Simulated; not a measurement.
# ScS (Fm-3m): heat capacity C_V against temperature, fitted and tested on a withheld row

The database entry behind the starting cell differs from later determinations by our own check (about 0.5 % short, Sc-poor sample), so it need not match the best structure at ambient conditions.

System: ScS (Fm-3m), 1 Sc and 1 S in the cell. Cell as run: a = 3.639, b = 3.639, c = 3.639 Å, angles 60.0, 60.0, 60.0°, 2 atoms. From the study “ScS (Fm-3m): from the cell to its phonons”.

Method: DFT PBEsol, scalar-relativistic, plane waves, PAW. Settings shared by all rows: cutoff 420 eV, 12×12×12 k-mesh, 4×4×4 q-mesh, Methfessel-Paxton occupations, smearing width 0.15 eV. The phonon runs are without spin polarisation, although the cell has an odd electron count. These are harmonic frequencies at zero temperature: anharmonic shifts, linewidths and thermal expansion are left out.

Harmonic thermodynamic functions per atom, from the density of states. Interpolated from a 4×4×4 q mesh.

The table, with one value held back:

| temperature (K) | heat capacity C_V (J/mol-atom/K) |
| --- | --- |
| 0 | 0.00 |
| 50 | 3.90 |
| 100 | 11.64 |
| 200 | 19.64 |
| 300 | 22.31 |
| 400 | 23.40 |
| 500 | 23.93 |
| 600 | ? |
| 700 | 24.42 |
| 800 | 24.54 |
| 900 | 24.62 |
| 1000 | 24.68 |

Q: Choose a law, fit it, and give the withheld heat capacity C_V (temperature = 600 K).

**Law.** At high temperature the harmonic heat capacity approaches 3R as C_V = 3R (1 − Θ²/20T² + b/T⁴), a parabola in 1/T², with Θ the second-moment Debye temperature. Only rows above 0.85 × 3R are used. In symbols, C_V = c0 + c1 w + c2 w², w = 10⁴/T², with heat capacity C_V in J/mol-atom/K.

**Fit.** Least squares on 7 rows gives c0 = 24.9381, c1 = -25.9222 and c2 = 20.4413.

| temperature (K) | w | computed | fit | computed − fit |
| --- | --- | --- | --- | --- |
| 300 | 0.11111 | 22.31 | 22.310 | 0.000 |
| 400 | 0.0625 | 23.40 | 23.398 | 0.002 |
| 500 | 0.04 | 23.93 | 23.934 | -0.004 |
| 700 | 0.020408 | 24.42 | 24.418 | 0.002 |
| 800 | 0.015625 | 24.54 | 24.538 | 0.002 |
| 900 | 0.012346 | 24.62 | 24.621 | -0.001 |
| 1000 | 0.01 | 24.68 | 24.681 | -0.001 |

The intercept, 24.94, stands against 3R = 24.94 J/(mol K). From the linear term, Θ = √(−20 × 10⁴ c1 / c0) = 456 K.

**Prediction.** At temperature = 600 K, w = 0.027778, so the law predicts 24.234 J/mol-atom/K. The computed value is 24.24 J/mol-atom/K, within one unit of its last digit of the prediction. The row lies between fitted rows, so this is an interpolation. The miss is of the size of the rounding of the printed values.

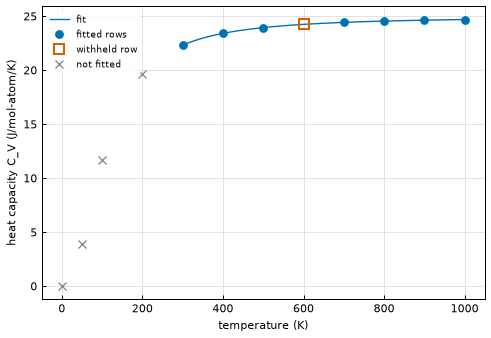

The rows, the fitted law and the withheld row.

The run (DFPT phonons, PBEsol, ScS, 2 atoms, k-mesh 12×12×12, cutoff 420 eV, q-mesh 4×4×4) took 2 min on 4 threads of Intel Xeon Platinum 8375C at 2.90GHz (Ice Lake), shared host.

[Hosts, paths, dates, database ids (printed as entryN), source tags and the programs' standing remarks are cut or masked in the printed files.]
